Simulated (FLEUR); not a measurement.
# MnAs: parallel and opposed starts

Does MnAs prefer parallel or opposed moments?

Program: FLEUR MaX-R8.1. Level of theory: PBEsol; all-electron FLAPW, Dirac cores, scalar-relativistic bands. Results are calculated unless marked as measured.

**What experiment says.**

“Tunable Second-Order Structural Transition in As-Deficient MnAs” (2024, arxiv:2408.07781) quotes from earlier work for MnAs, hexagonal NiAs-type (stoichiometric single crystal from earlier work, 0 K): moment (saturation moment per Mn at 0 K, earlier single crystal) 3.4 ± 0.03 μB [literature value quoted from ref. [15]; 0 K value is necessarily extrapolated].

The database entry behind the starting cell differs from later determinations by our own check (0.1 to 0.3 % short, probably kX units), so it need not match the best structure at ambient conditions.

## Step 1: The starting structure

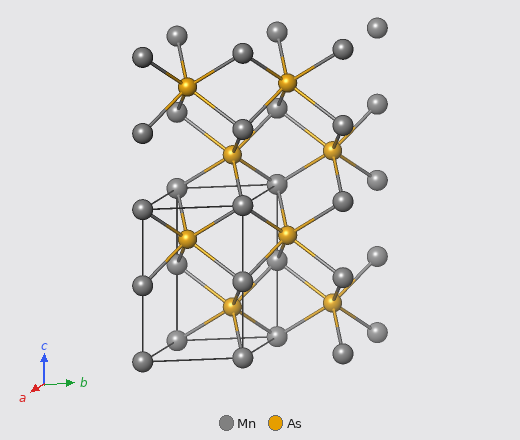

The cell as given, slightly off an axis (manganese grey, arsenic orange). 1×2×2 cells are drawn. Bonds to atoms that aren't drawn are left out. Some periodic images of atoms are drawn too.

Coordinates:

```
Mn As
1.0
     3.71000    0.00000    0.00000
    -1.85500    3.21295    0.00000
     0.00000    0.00000    5.69100
Mn As
2 2
Direct
  0.00000 0.00000 0.00000
  0.00000 0.00000 0.50000
  0.33333 0.66667 0.25000
  0.66667 0.33333 0.75000
```

## Step 2: Order 1, typed as ferro ++

The parallel start comes first: it shows whether parallel moments hold.

inpgen writes inp.xml from crystal.txt; cutoffs, mixing, functional, smearing and local orbitals are then set in the file. The k list default-1 (kpts.xml, not shown) is a Γ-centred 8×8×8 mesh; where the ranks do not divide the number of points, some are split in two of half the weight.

Input file inp.xml:

```
<?xml version="1.0" encoding="UTF-8" standalone="no"?>
<fleurInput fleurInputVersion="0.39">
   <comment>
      MnAs
   </comment>
   <calculationSetup>
      <cutoffs Kmax="3.6" Gmax="10.8" GmaxXC="10.8" numbands="0"/>
      <scfLoop itmax="90" minDistance="0.00002" maxIterBroyd="15" imix="Anderson" alpha="0.05" precondParam="0.0" spinf="2.0" sdNocoIR="T"/>
      <coreElectrons ctail="T" frcor="F" kcrel="1" coretail_lmax="0"/>
      <xcFunctional name="PBEs" relativisticCorrections="F"/>
      <magnetism jspins="2"/>
      <soc l_soc="F" theta="0.0" phi="0.0" spav="F"/>
      <expertModes spex="0" secvar="F"/>
      <geometryOptimization l_f="F" forcealpha="1.0" forcemix="BFGS" epsdisp="0.00001" epsforce="0.00001"/>
      <ldaU l_linMix="F" mixParam="0.05" spinf="1.0"/>
   </calculationSetup>
   <cell>
      <bzIntegration valenceElectrons="60.0" mode="hist" fermiSmearingEnergy="0.00183747">
         <kPointListSelection listName="default-1"/>
         <xi:include xmlns:xi="http://www.w3.org/2001/XInclude" href="kpts.xml"> </xi:include>
      </bzIntegration>
      <xi:include xmlns:xi="http://www.w3.org/2001/XInclude" href="sym.xml"> </xi:include>
      <bulkLattice scale="1.0">
         <bravaisMatrix>
            <row-1>    7.0108839222282047     0.0000000000188973     0.0000000000000000</row-1>
            <row-2>   -3.5054419611141023     6.0716035796279417     0.0000000000000000</row-2>
            <row-3>    0.0000000000000000     0.0000000000000000    10.7544313750985996</row-3>
         </bravaisMatrix>
      </bulkLattice>
   </cell>
   <atomSpecies>
      <species name="Manganese 3.501" element="Mn" atomicNumber="25">
         <mtSphere radius="2.37" gridPoints="783" logIncrement="0.016"/>
         <atomicCutoffs lmax="8" lnonsphr="6"/>
         <electronConfig flipSpins="F">
            <coreConfig>(1s1/2) (2s1/2) (2p1/2) (2p3/2)</coreConfig>
            <valenceConfig>(3s1/2) (3p1/2) (3p3/2) (4s1/2) (3d3/2) (3d5/2)</valenceConfig>
            <stateOccupation state="(3d3/2)" spinUp="1.2505" spinDown="0.7495"/>
            <stateOccupation state="(3d5/2)" spinUp="3.0" spinDown="0.0"/>
         </electronConfig>
         <energyParameters s="4" p="4" d="3" f="4"/>
         <lo type="SCLO" l="0" n="3" eDeriv="0"/>
         <lo type="SCLO" l="1" n="3" eDeriv="0"/>
      </species>
      <species name="Arsenic (As)" element="As" atomicNumber="33">
         <mtSphere radius="2.37" gridPoints="783" logIncrement="0.016"/>
         <atomicCutoffs lmax="8" lnonsphr="6"/>
         <electronConfig flipSpins="F">
            <coreConfig>(1s1/2) (2s1/2) (2p1/2) (2p3/2) (3s1/2) (3p1/2) (3p3/2)</coreConfig>
            <valenceConfig>(4s1/2) (3d3/2) (3d5/2) (4p1/2) (4p3/2)</valenceConfig>
            <stateOccupation state="(4p1/2)" spinUp="0.500000" spinDown="0.500000"/>
            <stateOccupation state="(4p3/2)" spinUp="1.000000" spinDown="1.000000"/>
         </electronConfig>
         <energyParameters s="4" p="4" d="3" f="4"/>
      </species>
   </atomSpecies>
   <atomGroups>
      <atomGroup species="Manganese 3.501">
         <relPos label="                   1">.0000000000 .0000000000 .0000000000</relPos>
         <relPos label="                   2">.0000000000 .0000000000 1.000/2.000</relPos>
         <force calculate="T" relaxXYZ="TTT"/>
      </atomGroup>
      <atomGroup species="Arsenic (As)">
         <relPos label="                   3">1.000/3.000 -1.000/3.000 1.000/4.000</relPos>
         <relPos label="                   4">-1.000/3.000 1.000/3.000 -1.000/4.000</relPos>
         <force calculate="T" relaxXYZ="TTT"/>
      </atomGroup>
   </atomGroups>
   <output dos="F" band="F" slice="F">
      <bandDOS minEnergy="-.5*Htr" maxEnergy="0.5*Htr" sigma="0.015" storeEVData="T"/>
      <plotting iplot="0" polar="F">
         <plot TwoD="T" vec1="  1.0  0.0  0.0" vec2="  0.0  1.0  0.0" vec3="  0.0  0.0  1.0" zero="  0.0  0.0  0.0" file="plot"/>
      </plotting>
      <moessbauerParams electricFieldGradient="F" isomerShift="T" coreHyperfine="T" valenceHyperfine="T"/>
   </output>
</fleurInput>
```

Input file crystal.txt:

```
MnAs
&input film=F cartesian=F /
3.70999999998  0.00000000001  0.00000000000
-1.85499999999  3.21295424802  0.00000000000
0.00000000000  0.00000000000  5.69100000000
1.8897261246
1.0 1.0 1.0

4
25 0.00000000000  0.00000000000  0.00000000000 : 3.501
25 0.00000000000  0.00000000000  0.50000000000 : 3.501
33 0.33333333333  0.66666666667  0.25000000000
33 0.66666666667  0.33333333333  0.75000000000

&kpt div1=8 div2=8 div3=8 gamma=T /
```

Command:

```bash
$ OMP_NUM_THREADS=1 inpgen -f crystal.txt > inpgen.log  # inp.xml is then edited as shown
$ OMP_NUM_THREADS=1 mpirun -n 4 fleur_MPI > fleur.log
```

The program printed:

```text
Welcome to FLEUR        (www.flapw.de)
      MaX-Release 8.1          (www.max-centre.eu)

 ========== k-point set info ==========
 Selected k-point list: default-1
 k-point list type: mesh
 0 x 0 x 0
 Number of k points: 52

 ------------Calculation Setup---------------------------
 Number of MPI-tasks      :            4
 Number of PE/node        :            4
 Number of OMP-threads    :            1
 k-points in parallel     :            4
 pe's per k-point         :            1
 No of k-point loops      :           13
 Eigenvalue solver        :       lapack
 Number of basis functions:          392
 Approximate size of matrices (H+S) per k-point:         0.002 GB
 --------------------------------------------------------
 [... lines of the core solver left out ...]
 Iteration:     1   Distance:       7.12806464 me/bohr^3
 [... lines of the core solver left out ...]
 Iteration:     2   Distance:       6.13439415 me/bohr^3
 [... lines of the core solver left out ...]
 Iteration:     3   Distance:       4.93547751 me/bohr^3
 [... lines of the core solver left out ...]
 Iteration:     4   Distance:       1.91383469 me/bohr^3
 [... lines of the core solver left out ...]
 Iteration:     5   Distance:       1.70454880 me/bohr^3
 [... lines of the core solver left out ...]
[... rest left out ...]

--- out.xml (last complete iteration) ---
<iteration numberForCurrentRun="   20" overallNumber="   20">
         <energyParameters units="Htr">
            <atomicEP atomType="1" spin="1" branch="4s" branchLowest="-2.66" branchHighest="1.72" value="0.1335781977"/>
            <atomicEP atomType="1" spin="1" branch="4p" branchLowest="-1.50" branchHighest="2.26" value="0.2632089088"/>
            <atomicEP atomType="1" spin="1" branch="3d" branchLowest="-9.99" branchHighest="0.34" value="0.2010715449"/>
            <atomicEP atomType="1" spin="1" branch="4f" branchLowest="-9.99" branchHighest="3.19" value="0.5723052157"/>
            <loAtomicEP atomType="1" spin="1" branch="3s" branchLowest="-26.79" branchHighest="-2.66" value="-2.6695473619"/>
            <loAtomicEP atomType="1" spin="1" branch="3p" branchLowest="-22.61" branchHighest="-1.50" value="-1.5263607889"/>
            <atomicEP atomType="2" spin="1" branch="4s" branchLowest="-6.50" branchHighest="0.51" value="-0.1179640625"/>
            <atomicEP atomType="2" spin="1" branch="4p" branchLowest="-4.42" branchHighest="1.15" value="0.1642020382"/>
            <atomicEP atomType="2" spin="1" branch="3d" branchLowest="-9.99" branchHighest="-1.01" value="-1.0050557817"/>
            <atomicEP atomType="2" spin="1" branch="4f" branchLowest="-9.99" branchHighest="3.11" value="0.5648144316"/>
            <atomicEP atomType="1" spin="2" branch="4s" branchLowest="-2.53" branchHighest="1.83" value="0.1694419307"/>
            <atomicEP atomType="1" spin="2" branch="4p" branchLowest="-1.38" branchHighest="2.37" value="0.2933687750"/>
            <atomicEP atomType="1" spin="2" branch="3d" branchLowest="-9.99" branchHighest="0.47" value="0.2995255474"/>
            <atomicEP atomType="1" spin="2" branch="4f" branchLowest="-9.99" branchHighest="3.30" value="0.5978698753"/>
            <loAtomicEP atomType="1" spin="2" branch="3s" branchLowest="-26.73" branchHighest="-2.53" value="-2.5412353221"/>
            <loAtomicEP atomType="1" spin="2" branch="3p" branchLowest="-22.57" branchHighest="-1.38" value="-1.4004202278"/>
            <atomicEP atomType="2" spin="2" branch="4s" branchLowest="-6.50" branchHighest="0.50" value="-0.1279504571"/>
            <atomicEP atomType="2" spin="2" branch="4p" branchLowest="-4.42" branchHighest="1.14" value="0.1523416717"/>
            <atomicEP atomType="2" spin="2" branch="3d" branchLowest="-9.99" branchHighest="-1.01" value="-1.0059378354"/>
            <atomicEP atomType="2" spin="2" branch="4f" branchLowest="-9.99" branchHighest="3.10" value="0.5518271416"/>
         </energyParameters>
         <bandgap value="0.0000000000" units="eV"/>
         <sumValenceSingleParticleEnergies value="-44.8936127770" units="Htr"/>
         <FermiEnergy value="0.3046522365" units="Htr"/>
         <valenceDensity>
            <mtCharges spin="1">
               <mtCharge atomType="1" total="8.5285481" s="1.1698553" p="3.1648916" d="4.1807245" f="0.0110156"/>
               <mtCharge atomType="2" total="6.6611404" s="0.7198584" p="0.9146401" d="5.0118272" f="0.0111134"/>
            </mtCharges>
            <mtCharges spin="2">
               <mtCharge atomType="1" total="5.2304600" s="1.1303837" p="3.1427361" d="0.9443936" f="0.0107238"/>
               <mtCharge atomType="2" total="6.8045461" s="0.7058783" p="1.0885512" d="5.0040808" f="0.0047312"/>
            </mtCharges>
            <spinDependentCharge spin="1" total="33.2274308" interstitial="2.8480539" mtSpheres="30.3793769"/>
            <spinDependentCharge spin="2" total="26.7725692" interstitial="2.7025570" mtSpheres="24.0700122"/>
            <totalCharge value="60.0000000000"/>
         </valenceDensity>
         <allElectronCharges>
            <spinDependentCharge spin="1" total="61.2274422" interstitial="2.8482219" mtSpheres="58.3792203"/>
            <spinDependentCharge spin="2" total="54.7725578" interstitial="2.7027267" mtSpheres="52.0698310"/>
            <totalCharge value="115.9999999809"/>
         </allElectronCharges>
         <magneticMomentsInMTSpheres units="muBohr">
            <globalMagMoment atomType="1" vec="0.00000   0.00000   3.29810"/>
            <localMagMoment atomType="1" vec="0.00000   0.00000   3.29810"/>
            <globalMagMoment atomType="2" vec="0.00000   0.00000  -0.14341"/>
            <localMagMoment atomType="2" vec="0.00000   0.00000  -0.14341"/>
         </magneticMomentsInMTSpheres>
         <moessbauerParams unitsHFF="kG" unitsIS="e/bohr^3" unitsEFG="Htr/bohr^2">
            <coreHyperfineField atomType="1" hffTotal="-696.77110" isTotal="13018.83769">
               <shell n="1" l="0" hff="-9.99326" isomerShift="11911.52975"/>
               <shell n="2" l="0" hff="-688.49828" isomerShift="1101.79767"/>
               <shell n="2" l="1" hff="1.72043" isomerShift="5.51026"/>
            </coreHyperfineField>
            <coreHyperfineField atomType="2" hffTotal="5.60964" isTotal="35694.26028">
               <shell n="1" l="0" hff="10.04489" isomerShift="31913.38429"/>
               <shell n="2" l="0" hff="-3.10500" isomerShift="3240.88089"/>
               <shell n="2" l="1" hff="0.06914" isomerShift="30.51934"/>
               <shell n="3" l="0" hff="-1.49346" isomerShift="504.71396"/>
               <shell n="3" l="1" hff="0.09407" isomerShift="4.76181"/>
            </coreHyperfineField>
            <isomerShift atomType="1" nucleusRadius="0.0000898" averageDensity="13181.30726"/>
            <isomerShift atomType="2" nucleusRadius="0.0000996" averageDensity="35735.96405"/>
         </moessbauerParams>
         <totalEnergy value="    -6834.1109670751" units="Htr">
            <sumOfEigenvalues value="    -3947.9884720672">
               <coreElectrons value="-3903.0948592901"/>
               <valenceElectrons value="-44.8936127770"/>
            </sumOfEigenvalues>
            <densityCoulombPotentialIntegral value="-10562.1157700587"/>
            <densityEffectivePotentialIntegral value="-10912.0928261365"/>
            <chargeDenXCDenIntegral value="-266.9602640670"/>
            <FockExchangeEnergyValence value="0.0000000000"/>
            <FockExchangeEnergyCore value="0.0000000000"/>
            <atomTypeDependentContributions atomType="1">
               <electronNucleiInteractionDifferentMTs value="2759.6631460234"/>
               <MadelungTerm value="-19.3507858213"/>
            </atomTypeDependentContributions>
            <atomTypeDependentContributions atomType="2">
               <electronNucleiInteractionDifferentMTs value="5441.7150145842"/>
               <MadelungTerm value="-29.4682256192"/>
            </atomTypeDependentContributions>
            <tkbTimesEntropy value="0.0006951427"/>
            <freeEnergy value="-6834.1116622178"/>
            <extrapolationTo0K value="-6834.1113146465"/>
         </totalEnergy>
         <densityConvergence units="me/bohr^3">
            <chargeDensity spin="1" distance="0.0000048124"/>
            <chargeDensity spin="2" distance="0.0000044295"/>
            <overallChargeDensity distance="0.0000070941"/>
            <spinDensity distance="0.0000059358"/>
         </densityConvergence>
      </iteration>
```

Elapsed: 32 s, on 4 MPI ranks of Intel Xeon Platinum 8488C (Sapphire Rapids), shared host; peak memory 0.26 GiB.

Spin moment in the muffin-tin sphere by atom:

```csv
atom,spin moment in the muffin-tin sphere (μB)
Mn1,3.30
Mn2,3.30
As3,-0.14
As4,-0.14
```

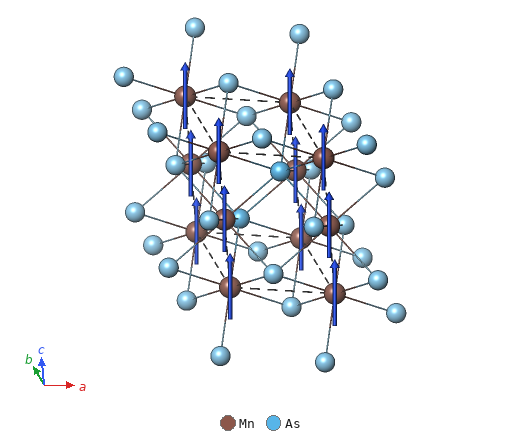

Spin moment in the muffin-tin sphere as arrows, the longest 3.30 μB. Up and down stand for the sign. Arrows give size and sign along the axis of quantisation, drawn up and down the page. Some periodic images of atoms are drawn too.

Numbers from this step:

```
free energy                                                       : -185965.6521 eV
program's band gap on this mesh (in a metal only a level spacing) : 0 eV
magnetization                                                     : 6.455 μB
final state                                                       : ferromagnetic, with opposed induced moments
```

After 20 cycles the largest moment stands at 3.30 μB.

[end of part 1 of 3]

[Logs and program files are shortened in this print: banners, set-up blocks, solver, clock and traceback lines can be left out without a mark of their own.]

[Logs are printed without paths, hosts, clocks, repeated set-up lines and the standing remarks that a program may print on its own settings, such as how far it seeks lower states.]

[Hosts, paths, dates, database ids (printed as entryN), source tags and the programs' standing remarks are cut or masked in the printed files.]

[Where a cell is said to come from a database of computed structures, the database is the Materials Project.]
